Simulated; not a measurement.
# Relaxation around Te on the P site in AlP

Te on the P site in AlP, a crystal with space group F4̄3m: neutral, in a supercell of 54 atoms whose total spin moment was set to 1 μB. The atoms were relaxed with r²SCAN.

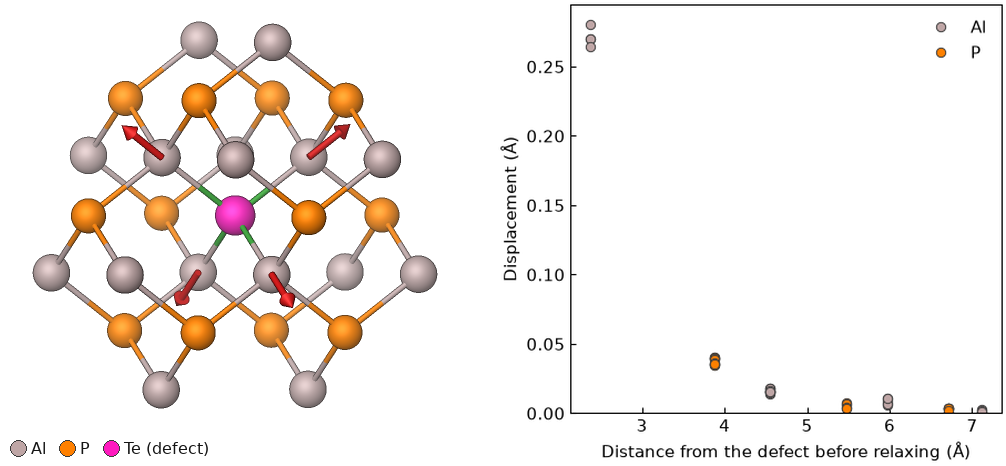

Left: the surroundings of the defect before relaxing, with arrows 5 times as long as the displacements. Right: how far each other atom moves.

The nearest neighbours of the Te atom are four Al. Their distance from it grows from 2.37 to 2.64 Å on average. The largest displacement of another atom is 0.28 Å; beyond 5.8 Å, half the shortest distance between a defect and its periodic image, no atom moves by more than 0.02 Å.

Cost of the run (relaxation of atoms, r2SCAN, spin-polarised, Al27TeP26, 54 atoms, k-mesh 2×2×2, cutoff 500 eV): 8.1 min of wall time on 4 threads of Arm Neoverse V2, shared host.
